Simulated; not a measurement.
Run report: CH$_{7}$AlClN, geometry relaxation

- system: CH$_{7}$AlClN
- method: RKS PBE0-D4/def2-TZVP

The geometry is a transition state displaced along its imaginary mode. The reaction was set up to form Al1–H6 and N2–H5 and to break Al1–N2 and H5–H6 (atoms counted from 1 in the order of the input); sticks are drawn by distance alone. Figures and captions count atoms from 1; the log counts them from 0 in places.

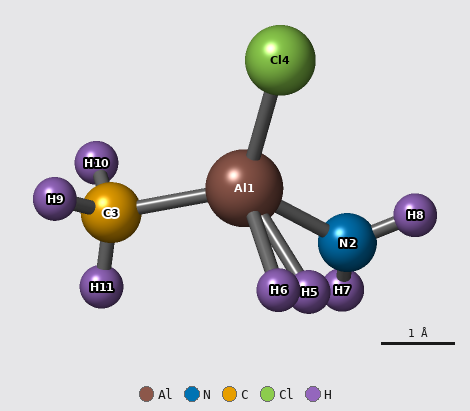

Fig. 1: The structure as given in the input (ball-and-stick view, seen at a tilt; atoms are numbered from 1 in the order of the input). Sticks mark near contacts. Bond lengths as drawn: Al–C 1.95 Å, Al–Cl 2.12 Å, Al–H 1.83 to 1.93 Å, Al–N 1.81 Å, C–H 1.09 to 1.10 Å, H–H 0.67 Å and H–N 1.00 to 1.01 Å.

**Input**
```yaml
crystal:
  periodic: [false, false, false]
  atoms:
    - {symbol: Al, position_ang: [-0.246955, 0.389104, 0.296990]}
    - {symbol: N, position_ang: [1.528715, 0.283867, 0.631069]}
    - {symbol: C, position_ang: [-1.006794, -0.229263, -1.384629]}
    - {symbol: Cl, position_ang: [-1.238415, 1.855692, 1.463863]}
    - {symbol: H, position_ang: [0.421439, -0.905539, 1.399254]}
    - {symbol: H, position_ang: [-0.199514, -1.127412, 1.494531]}
    - {symbol: H, position_ang: [2.198203, -0.131464, 0.013938]}
    - {symbol: H, position_ang: [1.970144, 0.844000, 1.341684]}
    - {symbol: H, position_ang: [-2.076434, -0.453000, -1.364304]}
    - {symbol: H, position_ang: [-0.866993, 0.579281, -2.117614]}
    - {symbol: H, position_ang: [-0.483295, -1.105365, -1.774682]}
basis:
  gaussian: {orbitals: def2-TZVP}
hamiltonian: {xc: pbe0, dispersion: d4}
relax: {f_tol: 0.005, max_steps: 200}
```

Run as:
```bash
dft run in.yaml --threads 4 --pin off --events-out ev --progress --plain --max-ram 9574MiB
```

**Log**
```
Functional definition: PBE0
  name "PBE0"
  cite "Adamo & Barone, J. Chem. Phys. 110, 6158 (1999) doi:10.1063/1.478522"
  cite "Perdew, Burke & Ernzerhof, Phys. Rev. Lett. 77, 3865 (1996) doi:10.1103/PhysRevLett.77.3865"
  parent pbe
  parameter a = 0.25
  parameter kappa = 0.804
  parameter beta = 0.06672455060314922
  exchange = (1 - a)*pbe_x(kappa = kappa, mu = beta*pi^2/3) + a*exact_x
  correlation = pbe_c(beta = beta)
1190 factors; their error is unknown
mean field evaluation 1: about -21741.7468 eV, gradient 7.8e1 eV
mean field evaluation 2: about -21729.9275 eV, gradient 9.9e1 eV
mean field evaluation 4: about -21753.7700 eV, gradient 6.2e0 eV
mean field evaluation 8: about -21753.8556 eV, gradient 4.4e-2 eV
mean field evaluation 16: about -21753.9009 eV, gradient 2.2e-5 eV
mean field -21753.90094464 eV, -799.4411143918 hartree, gradient 2.2e-5 eV, S^2 0.000000; 0 other end points of the search recorded, 0 dependent functions left out
the calculation of the forces begins
reference -21753.90097762 eV, -799.4411156039 hartree; 25, 25 occupied and 153, 153 virtual orbitals, 1190 factors
relax step   1: F+E_penalty+E_count = -21754.08002888 eV  Δ(F+E_penalty+E_count) = +0.000e0 eV  max|allowed force component| = 5.229e0 eV/Å  Δτ_max = 0.0000 Å  (27 SCF iters, accepted)
these checks for a lower state are left out or cut short: starts, cluster_reference, orbital_swaps, neighbouring_geometries, increment
1190 factors; their error is unknown
mean field -21754.41949230 eV, -799.4601706669 hartree, gradient 8.4e-6 eV, S^2 0.000000; 0 other end points of the search recorded, 0 dependent functions left out
[... from here on the field's lines of each further geometry are left out, up to the last ...]
relax step   2: F+E_penalty+E_count = -21754.59838936 eV  Δ(F+E_penalty+E_count) = -5.184e-1 eV  max|allowed force component| = 7.294e-1 eV/Å  Δτ_max = 0.1945 Å  (29 SCF iters, accepted)
relax step   3: F+E_penalty+E_count = -21754.76577879 eV  Δ(F+E_penalty+E_count) = -1.674e-1 eV  max|allowed force component| = 8.471e-1 eV/Å  Δτ_max = 0.1977 Å  (30 SCF iters, accepted)
relax step   4: F+E_penalty+E_count = -21754.84971747 eV  Δ(F+E_penalty+E_count) = -8.394e-2 eV  max|allowed force component| = 4.988e-1 eV/Å  Δτ_max = 0.1936 Å  (28 SCF iters, accepted)
relax step   5: F+E_penalty+E_count = -21754.87958157 eV  Δ(F+E_penalty+E_count) = -2.986e-2 eV  max|allowed force component| = 3.922e-1 eV/Å  Δτ_max = 0.1934 Å  (29 SCF iters, accepted)
relax step   6: F+E_penalty+E_count = -21754.88474371 eV  Δ(F+E_penalty+E_count) = -5.162e-3 eV  max|allowed force component| = 1.388e-1 eV/Å  Δτ_max = 0.1218 Å  (30 SCF iters, accepted)
relax step   7: F+E_penalty+E_count = -21754.88611857 eV  Δ(F+E_penalty+E_count) = -1.375e-3 eV  max|allowed force component| = 1.346e-1 eV/Å  Δτ_max = 0.0288 Å  (30 SCF iters, accepted)
relax step   8: F+E_penalty+E_count = -21754.88674628 eV  Δ(F+E_penalty+E_count) = -6.277e-4 eV  max|allowed force component| = 8.378e-2 eV/Å  Δτ_max = 0.0190 Å  (31 SCF iters, accepted)
relax step   9: F+E_penalty+E_count = -21754.88695368 eV  Δ(F+E_penalty+E_count) = -2.074e-4 eV  max|allowed force component| = 5.473e-2 eV/Å  Δτ_max = 0.0218 Å  (31 SCF iters, accepted)
relax step  10: F+E_penalty+E_count = -21754.88714286 eV  Δ(F+E_penalty+E_count) = -1.892e-4 eV  max|allowed force component| = 6.692e-3 eV/Å  Δτ_max = 0.0129 Å  (31 SCF iters, accepted)
relax step  11: F+E_penalty+E_count = -21754.88727204 eV  Δ(F+E_penalty+E_count) = -1.292e-4 eV  max|allowed force component| = 3.950e-2 eV/Å  Δτ_max = 0.0204 Å  (31 SCF iters, accepted)
relax step  12: F+E_penalty+E_count = -21754.88739694 eV  Δ(F+E_penalty+E_count) = -1.249e-4 eV  max|allowed force component| = 7.221e-2 eV/Å  Δτ_max = 0.0572 Å  (29 SCF iters, accepted)
relax step  13: F+E_penalty+E_count = -21754.88752892 eV  Δ(F+E_penalty+E_count) = -1.320e-4 eV  max|allowed force component| = 4.372e-2 eV/Å  Δτ_max = 0.0030 Å  (24 SCF iters, accepted)
relax step  14: F+E_penalty+E_count = -21754.88760889 eV  Δ(F+E_penalty+E_count) = -7.996e-5 eV  max|allowed force component| = 1.275e-2 eV/Å  Δτ_max = 0.0167 Å  (31 SCF iters, accepted)
relax step  15: F+E_penalty+E_count = -21754.88767508 eV  Δ(F+E_penalty+E_count) = -6.619e-5 eV  max|allowed force component| = 2.623e-2 eV/Å  Δτ_max = 0.0403 Å  (30 SCF iters, accepted)
relax step  16: F+E_penalty+E_count = -21754.88770391 eV  Δ(F+E_penalty+E_count) = -2.883e-5 eV  max|allowed force component| = 1.758e-2 eV/Å  Δτ_max = 0.0030 Å  (24 SCF iters, accepted)
relax step  17: F+E_penalty+E_count = -21754.88771765 eV  Δ(F+E_penalty+E_count) = -1.374e-5 eV  max|allowed force component| = 8.804e-3 eV/Å  Δτ_max = 0.0051 Å  (32 SCF iters, accepted)
relax step  18: F+E_penalty+E_count = -21754.88772609 eV  Δ(F+E_penalty+E_count) = -8.440e-6 eV  max|allowed force component| = 3.723e-3 eV/Å  Δτ_max = 0.0091 Å  (32 SCF iters, accepted)
the calculation of the forces begins
reference -21754.71175898 eV, -799.4709112694 hartree; 25, 25 occupied and 153, 153 virtual orbitals, 1190 factors
relax step  19: F+E_penalty+E_count = -21754.88773019 eV  Δ(F+E_penalty+E_count) = -4.097e-6 eV  max|allowed force component| = 2.941e-3 eV/Å  Δτ_max = 0.0083 Å  (32 SCF iters, accepted)
1190 factors; their error is unknown
mean field evaluation 160: about -21754.7117 eV, gradient 5.3e-5 eV
```

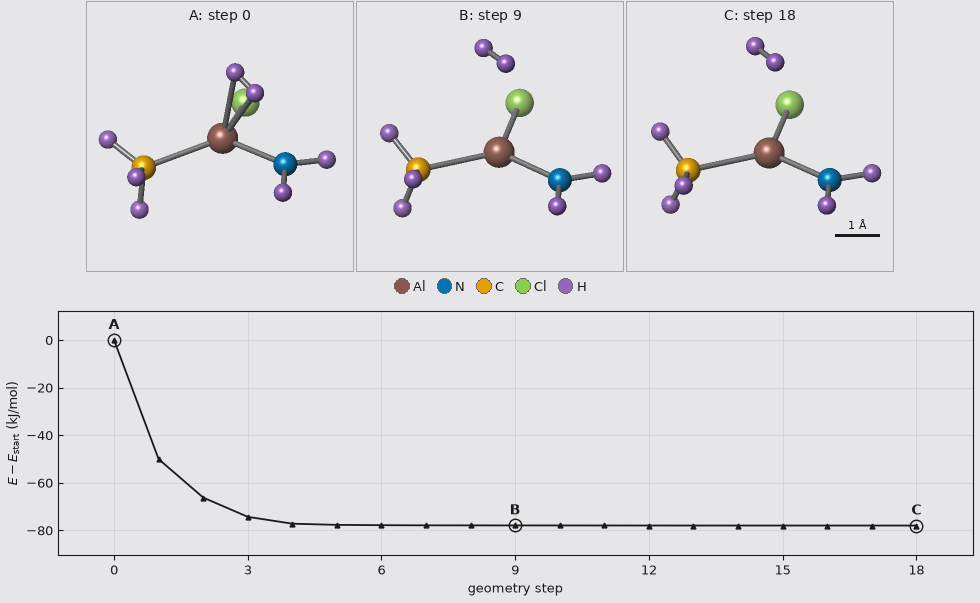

Fig. 2: Frames of the relaxation (ball-and-stick view, seen at a tilt) above the curves, on which the letters mark them (the first geometry is step 0 here and step 1 in the log).

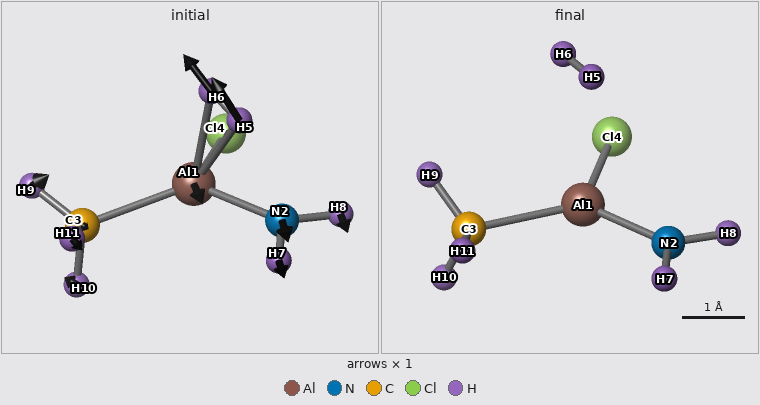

Fig. 3: Before (left) and after (right) the relaxation, at one scale (ball-and-stick view, seen at a tilt). The black arrows give the displacements, at true length. Over 18 geometry steps the energy falls by 77.9 kJ/mol. Largest force component: 5.2 eV/Å at the start, 0.0029 eV/Å at the end. H5 moves most after the best rigid fit: 0.86 Å. Largest moves by element: H 0.86 Å, N 0.39 Å, Al 0.38 Å, Cl 0.12 Å, C 0.12 Å. Among the contacts that change: Al1–H5 1.827 → 2.628 Å, Al1–H6 1.933 → 2.709 Å, H5–H6 0.666 → 0.750 Å, Al1–N2 1.810 → 1.762 Å. Among the angles that change: Al1–C3–H9 115.5° → 111.2°, Al1–C3–H10 107.0° → 110.8°, Al1–N2–H8 121.9° → 124.6°. (Atoms are counted from 1 in the order of the input.)

```
mean field -21754.71172491 eV, -799.4709100171 hartree, gradient 3.4e-5 eV, S^2 0.000000; 1 other end points of the search recorded, 0 dependent functions left out
the calculation of the forces begins
reference -21754.71175898 eV, -799.4709112694 hartree; 25, 25 occupied and 153, 153 virtual orbitals, 1190 factors
Total energy: -21754.88776427 eV, -799.4773793443 hartree
Atom 0 at    -0.020813     0.646961     0.142484 Å, force     0.000431     0.000844     0.001157 eV/Å
Atom 1 at     1.715232     0.567684     0.435226 Å, force     0.000482    -0.001274    -0.001288 eV/Å
Atom 2 at    -0.890769    -0.192877    -1.370401 Å, force    -0.001026    -0.000992    -0.000677 eV/Å
Atom 3 at    -1.118859     1.859580     1.474310 Å, force     0.000338    -0.000157    -0.000227 eV/Å
Atom 4 at    -0.142314    -1.512558     1.635301 Å, force     0.002941    -0.000200    -0.000079 eV/Å
Atom 5 at    -0.883420    -1.408123     1.683125 Å, force    -0.002799     0.000282    -0.000028 eV/Å
Atom 6 at     2.374517     0.072191    -0.141985 Å, force    -0.000278    -0.001439    -0.002065 eV/Å
Atom 7 at     2.189622     1.039538     1.187467 Å, force    -0.001038     0.002177     0.002819 eV/Å
Atom 8 at    -1.843524    -0.642248    -1.078315 Å, force     0.001429     0.000573    -0.000647 eV/Å
Atom 9 at    -1.110255     0.543034    -2.149785 Å, force     0.000033    -0.000585     0.000526 eV/Å
Atom 10 at    -0.269315    -0.973282    -1.817328 Å, force    -0.000512     0.000770     0.000508 eV/Å
Dipole moment:     0.320299    -0.321836    -0.201684 e Å
```

**Trajectory as extended XYZ (Å, eV, eV/Å), 10 of the 19 frames kept, from step=1 to step=19**
```
11
Properties=species:S:1:pos:R:3:forces:R:3 step=1 energy=-21754.08003
Al   -0.2470    0.3891    0.2970    0.4348   0.6729  -0.4522
N     1.5287    0.2839    0.6311   -0.0133   0.6646  -0.3032
C    -1.0068   -0.2293   -1.3846    0.0175   0.0394   0.0633
Cl   -1.2384    1.8557    1.4639    0.0146  -0.2371   0.0059
H     0.4214   -0.9055    1.3993    4.2576   1.0371  -0.2709
H    -0.1995   -1.1274    1.4945   -5.2294  -2.1714   1.0573
H     2.1982   -0.1315    0.0139    0.3067   0.0436  -0.1829
H     1.9701    0.8440    1.3417    0.1606   0.0715  -0.0930
H    -2.0764   -0.4530   -1.3643    0.0460   0.0082   0.0832
H    -0.8670    0.5793   -2.1176   -0.0050  -0.0872   0.1031
H    -0.4833   -1.1054   -1.7747    0.0099  -0.0414  -0.0105
11
Properties=species:S:1:pos:R:3:forces:R:3 step=3 energy=-21754.76578
Al   -0.1408    0.4702    0.2457    0.3713   0.1772  -0.0996
N     1.6230    0.3932    0.5458   -0.3205   0.1415  -0.1070
C    -0.9549   -0.2255   -1.3704   -0.0285   0.0595  -0.0328
Cl   -1.2068    1.7893    1.5101    0.0132  -0.0650  -0.0072
H     0.2081   -1.0920    1.5069   -0.8471  -0.3779   0.1832
H    -0.5617   -1.2624    1.5555    0.6915   0.1199  -0.0164
H     2.2977   -0.0066   -0.0855    0.0165   0.0234   0.0138
H     2.0757    0.9509    1.2518    0.0619  -0.0183  -0.0179
H    -2.0162   -0.4678   -1.2598    0.0709   0.0208   0.0298
H    -0.8830    0.5579   -2.1371   -0.0368  -0.0850   0.0278
H    -0.4409   -1.1073   -1.7628    0.0076   0.0040   0.0263
11
Properties=species:S:1:pos:R:3:forces:R:3 step=5 energy=-21754.87958
Al   -0.0535    0.6360    0.1544   -0.1867  -0.0565   0.0185
N     1.6757    0.5463    0.4599    0.3922  -0.0007   0.0132
C    -0.9205   -0.1923   -1.3713   -0.0713   0.1031  -0.1180
Cl   -1.1636    1.8236    1.5068    0.0498  -0.0218  -0.0604
H     0.0109   -1.3969    1.6191   -0.0627  -0.0163   0.0000
H    -0.7401   -1.4414    1.6032    0.0294  -0.0122   0.0112
H     2.3485    0.0558   -0.1154   -0.1746   0.1198   0.1183
H     2.1455    1.0198    1.2193   -0.0820  -0.0721  -0.1280
H    -1.9590   -0.4641   -1.1493    0.1076   0.0478  -0.0062
H    -0.9441    0.5076   -2.2202   -0.0130  -0.1331   0.1305
H    -0.3999   -1.0945   -1.7065    0.0114   0.0422   0.0209
11
Properties=species:S:1:pos:R:3:forces:R:3 step=7 energy=-21754.88612
Al   -0.0338    0.6376    0.1568   -0.0028   0.0169  -0.0080
N     1.7065    0.5834    0.4339    0.0946  -0.0007   0.0114
C    -0.9044   -0.1926   -1.3622   -0.0419   0.0174  -0.0353
Cl   -1.1346    1.8325    1.5047    0.0148  -0.0162  -0.0116
H    -0.0882   -1.5010    1.6446   -0.1346   0.0054  -0.0078
H    -0.8416   -1.4719    1.6256    0.1328  -0.0031   0.0043
H     2.3748    0.1053   -0.1508   -0.0713   0.0324   0.0397
H     2.1787    1.0681    1.1815   -0.0397  -0.0327  -0.0442
H    -1.9298   -0.4886   -1.1204    0.0468   0.0117  -0.0097
H    -0.9614    0.5065   -2.2050    0.0011  -0.0422   0.0552
H    -0.3663   -1.0794   -1.7086    0.0002   0.0111   0.0060
11
Properties=species:S:1:pos:R:3:forces:R:3 step=9 energy=-21754.88695
Al   -0.0313    0.6441    0.1581   -0.0133   0.0079  -0.0140
N     1.7074    0.5846    0.4350    0.0547   0.0026   0.0139
C    -0.9008   -0.1955   -1.3547   -0.0144   0.0104  -0.0155
Cl   -1.1277    1.8421    1.5038   -0.0037   0.0005   0.0063
H    -0.1021   -1.5044    1.6121   -0.0132  -0.0003   0.0014
H    -0.8512   -1.4560    1.6133    0.0119   0.0004   0.0023
H     2.3704    0.1041   -0.1517   -0.0205   0.0135   0.0207
H     2.1802    1.0633    1.1849   -0.0077  -0.0169  -0.0242
H    -1.9158   -0.5117   -1.1005    0.0058  -0.0042  -0.0065
H    -0.9815    0.5006   -2.1960    0.0014  -0.0136   0.0195
H    -0.3476   -1.0713   -1.7042   -0.0011  -0.0003  -0.0040
11
Properties=species:S:1:pos:R:3:forces:R:3 step=11 energy=-21754.88727
Al   -0.0285    0.6479    0.1523    0.0126  -0.0018   0.0046
N     1.7109    0.5852    0.4319   -0.0395   0.0026  -0.0015
C    -0.8987   -0.1937   -1.3595    0.0059  -0.0121   0.0034
Cl   -1.1252    1.8413    1.5021   -0.0027   0.0035   0.0005
H    -0.1145   -1.5133    1.6219    0.0037  -0.0008  -0.0004
H    -0.8616   -1.4482    1.6349   -0.0036   0.0011   0.0012
H     2.3712    0.0996   -0.1515    0.0176  -0.0099  -0.0115
H     2.1837    1.0606    1.1825    0.0126   0.0067   0.0115
H    -1.9032   -0.5361   -1.0983    0.0006  -0.0016  -0.0004
H    -1.0042    0.5096   -2.1906   -0.0030   0.0068  -0.0066
H    -0.3300   -1.0529   -1.7256   -0.0042   0.0055  -0.0009
11
Properties=species:S:1:pos:R:3:forces:R:3 step=13 energy=-21754.88753
Al   -0.0260    0.6463    0.1493    0.0119   0.0000   0.0048
N     1.7130    0.5788    0.4318   -0.0437  -0.0021  -0.0087
C    -0.8949   -0.1933   -1.3647    0.0042  -0.0132  -0.0032
Cl   -1.1236    1.8440    1.4951    0.0005   0.0006  -0.0033
H    -0.1276   -1.5136    1.6269   -0.0149   0.0004   0.0008
H    -0.8725   -1.4283    1.6617    0.0162  -0.0007  -0.0014
H     2.3715    0.0902   -0.1516    0.0149  -0.0048  -0.0047
H     2.1872    1.0519    1.1829    0.0127   0.0058   0.0106
H    -1.8811   -0.5790   -1.0926    0.0106   0.0051  -0.0032
H    -1.0433    0.5253   -2.1765   -0.0026  -0.0034   0.0049
H    -0.3026   -1.0224   -1.7624   -0.0099   0.0124   0.0034
11
Properties=species:S:1:pos:R:3:forces:R:3 step=15 energy=-21754.88768
Al   -0.0226    0.6440    0.1469   -0.0075   0.0040  -0.0075
N     1.7144    0.5713    0.4336    0.0262  -0.0024   0.0080
C    -0.8911   -0.1942   -1.3678   -0.0081   0.0031  -0.0158
Cl   -1.1220    1.8524    1.4812   -0.0002   0.0001   0.0023
H    -0.1395   -1.5132    1.6274   -0.0123   0.0009   0.0019
H    -0.8806   -1.4072    1.6801    0.0131  -0.0014  -0.0017
H     2.3735    0.0789   -0.1471   -0.0090   0.0063   0.0079
H     2.1899    1.0422    1.1863   -0.0087  -0.0063  -0.0119
H    -1.8551   -0.6243   -1.0825    0.0116   0.0026  -0.0048
H    -1.0889    0.5391   -2.1564    0.0041  -0.0164   0.0165
H    -0.2779   -0.9891   -1.8015   -0.0091   0.0095   0.0050
11
Properties=species:S:1:pos:R:3:forces:R:3 step=17 energy=-21754.88772
Al   -0.0224    0.6463    0.1442   -0.0019  -0.0006   0.0007
N     1.7140    0.5696    0.4348    0.0088  -0.0008   0.0004
C    -0.8916   -0.1931   -1.3695   -0.0018   0.0030  -0.0027
Cl   -1.1212    1.8553    1.4786    0.0003   0.0002  -0.0004
H    -0.1380   -1.5142    1.6323   -0.0005   0.0009  -0.0003
H    -0.8790   -1.4085    1.6808   -0.0002  -0.0010   0.0001
H     2.3733    0.0759   -0.1441   -0.0025   0.0004   0.0001
H     2.1889    1.0411    1.1871   -0.0037   0.0002  -0.0008
H    -1.8523   -0.6282   -1.0821    0.0007  -0.0004   0.0003
H    -1.0951    0.5401   -2.1558    0.0002  -0.0019   0.0021
H    -0.2766   -0.9843   -1.8062    0.0005  -0.0001   0.0004
11
Properties=species:S:1:pos:R:3:forces:R:3 step=19 energy=-21754.88773
Al   -0.0208    0.6470    0.1425    0.0004   0.0008   0.0012
N     1.7152    0.5677    0.4352    0.0005  -0.0013  -0.0013
C    -0.8908   -0.1929   -1.3704   -0.0010  -0.0010  -0.0007
Cl   -1.1189    1.8596    1.4743    0.0003  -0.0002  -0.0002
H    -0.1423   -1.5126    1.6353    0.0029  -0.0002  -0.0001
H    -0.8834   -1.4081    1.6831   -0.0028   0.0003   0.0000
H     2.3745    0.0722   -0.1420   -0.0003  -0.0014  -0.0021
H     2.1896    1.0395    1.1875   -0.0010   0.0022   0.0028
H    -1.8435   -0.6422   -1.0783    0.0014   0.0006  -0.0006
H    -1.1103    0.5430   -2.1498    0.0000  -0.0006   0.0005
H    -0.2693   -0.9733   -1.8173   -0.0005   0.0008   0.0005
```

**Results in brief**

```tsv
quantity	value
outcome	converged
total energy	−21754.8878 eV
mean-field energy	−21754.7118 eV
dispersion energy	−0.1760 eV
SCF solution under orbital rotations	stable
largest force (length of the vector) at the end	0.004 eV/Å
dipole moment	2.39 D
hardware	4 threads of Arm Neoverse V1, 23 GiB of memory available, shared host
wall time	52 s (CPU time 3.2 min)
peak memory	0.43 GiB
```
